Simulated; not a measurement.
# Band structure of La₂O₃ under strain

La₂O₃ (space group P3̄m1, No. 164), with a = 3.931 Å and c = 6.112 Å. Computed with LDA (a plane-wave cutoff of 420 eV and 6 × 6 × 4 k-points). Changes of the cell edges count from the unstrained cell. Each panel has its zero at its own valence-band top.

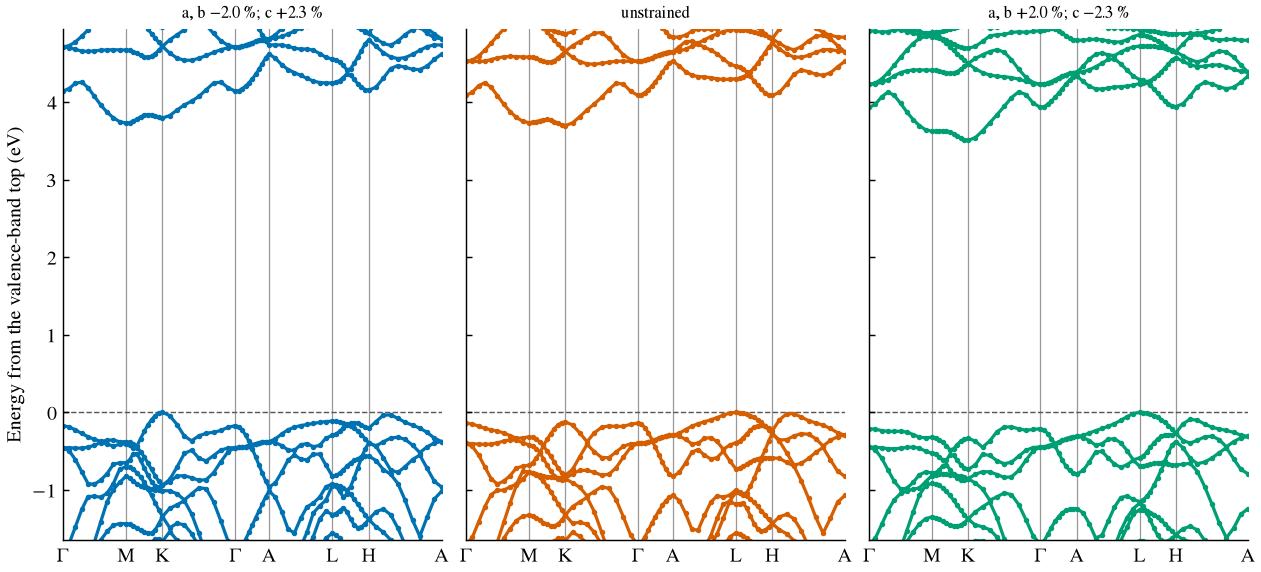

| cell | gap on the path (eV) | smallest vertical gap (eV) | valence top | conduction bottom |
| --- | --- | --- | --- | --- |
| a, b −2.0 %; c +2.3 % | 3.73 | 3.79 | K | M |
| unstrained | 3.70 | 3.82 | L | K |
| a, b +2.0 %; c −2.3 % | 3.51 | 3.84 | L | K |

The gap on this path is largest at a, b −2.0 %; c +2.3 %, 3.73 eV, and smallest at a, b +2.0 %; c −2.3 %, 3.51 eV. LDA as a rule gives too small a gap, so the measured one is probably larger.

Run times and hardware (SCF and bands, LDA, La2O3, 5 atoms, k-mesh 6×6×4, cutoff 420 eV): 3 runs, 1.4 to 2.2 s each, on 1 × NVIDIA GB200 (shared by up to 2 runs) with 16 threads of Arm Neoverse V2, shared host.
